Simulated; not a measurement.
# Ba3PbO, mode at q = (-0.5, -0.5, -0.5) of 14.1i cm⁻¹, pattern of space group no. 140: energy from the parent against largest atomic shift, fitted and tested on a withheld row

System: Ba3PbO, mode at q = (-0.5, -0.5, -0.5) of 14.1i cm⁻¹, pattern of space group no. 140, 6 Ba, 2 Pb and 2 O in the cell. Cell as run: a = 7.656, b = 7.656, c = 7.656 Å, angles 90.0, 60.0, 60.0°, 10 atoms. From the study “Ba3PbO (Pm-3m): a soft mode frozen in”.

Method: DFT PBEsol, scalar-relativistic, plane waves, PAW; PAW set soft_1. Settings shared by all rows: cutoff 420 eV, 8×8×8 k-mesh, Methfessel-Paxton occupations, smearing width 0.2 eV. How so shallow a well moves with the k mesh was not tested. Each path keeps the symmetry of its pattern, so a lower phase may lie along a pattern not tried. An optical mode within 15 cm⁻¹ of zero is at the mercy of small errors in the force constants, and even its sign is uncertain. Spin-orbit coupling is left out, which can matter for the heavy elements here. A phonon run warned that its eigensolver left some bands unconverged in a pass.

Results; the value marked ? is withheld:

```
largest atomic shift (Å)  energy from the parent (meV/atom)
                       0                              0.000
                    0.04                             -0.033
                    0.08                             -0.121
                    0.14                             -0.283
                    0.22                                  ?
                    0.32                              1.132
                    0.45                              7.986
```

Q: What energy from the parent should the row at largest atomic shift = 0.22 Å hold? Fit a suitable law to the other rows.

**Law.** Measured from the parent, where it is zero, the energy is expanded in even powers of the amplitude, as for a mode whose two signs are alike. In symbols, E = c2 u² + c4 u⁴ + c6 u⁶, with energy from the parent in meV/atom.

**Fit.** Least squares on 5 rows gives c2 = -20.7812, c4 = 324.736 and c6 = -135.124.

```
largest atomic shift (Å)  computed      fit  computed − fit
                    0.04    -0.033  -0.0324         -0.0006
                    0.08    -0.121  -0.1197         -0.0013
                    0.14    -0.283  -0.2836          0.0006
                    0.32     1.132   1.1320          0.0000
                    0.45     7.986   7.9860          0.0000
```

The quadratic term is negative, so the parent is unstable along this mode; the fit's minimum lies at u = 0.181 Å, 0.337 meV/atom down.

**Prediction.** At largest atomic shift = 0.22 Å the law predicts -0.2604 meV/atom. The computed value is -0.254 meV/atom, 0.0064 above the prediction. The row lies between fitted rows, so this is an interpolation. The miss is 9.5 times the rms residual of the fit, 0.0007.

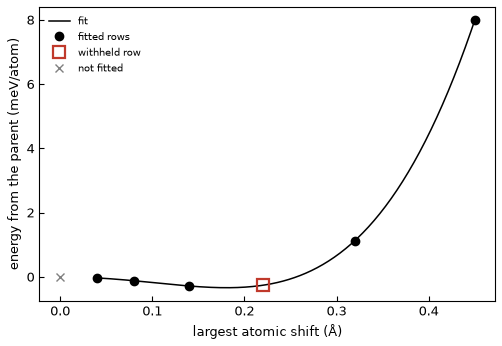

The rows, the fitted law and the withheld row.

Measured cost of this study's runs, whether or not they are used above (PBEsol, Ba3PbO, cutoff 420 eV), all on 4 threads of Arm Neoverse V1, shared host:

| run | atoms | k-mesh | q-mesh | runs | wall time |
| --- | --- | --- | --- | --- | --- |
| SCF | 5 | 4×4×4 | – | 1 | 1.3 s |
| cell relaxation | 5 | 8×8×8 | – | 2 | 12 to 13 s each |
| DFPT phonons | 5 | 8×8×8 | – | 1 | 1.7 min |
| DFPT phonons | 5 | 8×8×8 | 2×2×2 | 3 | 6.6 to 7.7 min each |
| SCF | 5 | 8×8×8 | – | 2 | 3.3 to 4.8 s each |
| SCF | 10 | 8×8×8 | – | 7 | 14 to 28 s each |

[Logs are printed without paths, hosts, clocks, repeated set-up lines and the standing remarks that a program may print on its own settings, such as how far it seeks lower states.]

[Hosts, paths, dates, database ids (printed as entryN), source tags and the programs' standing remarks are cut or masked in the printed files.]
